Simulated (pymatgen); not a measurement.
# Powder pattern of Na₂Au

Na₂Au is tetragonal, space group I4/mcm (No. 140). The X-ray powder pattern was calculated from the crystal structure from 5° to 85° for Cu Kα₁ radiation (1.5406 Å) (kinematic theory, neutral, spherical atoms, the atoms at rest). Lines under 1 % of the strongest are left out.

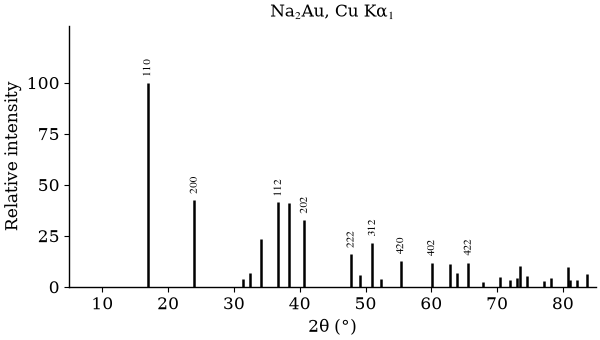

**Where would the line at 38.34° stand with Cr Kα radiation (2.291 Å)?** The spacing stays at 2.345 Å, so sin θ = 2.291 / (2 × 2.345) = 0.4883 and 2θ = 58.5°.

**(110) stands at 16.89° and (002) at 32.40°. What are a and c of this tetragonal cell?** (110) gives a = d√(h² + k²) = 5.245 × 1.414 = 7.42 Å; (002) gives c = 2d = 2 × 2.761 = 5.52 Å.

**What d belongs to the highest line, at 2θ = 16.89°?** d = λ / (2 sin θ) = 1.5406 / (2 × sin 8.445°) = 5.245 Å; the planes are (110).

Measured cost: 2.4 s on 1 thread of Arm Neoverse N1, shared host (pymatgen, X-ray powder pattern, Na2Au).
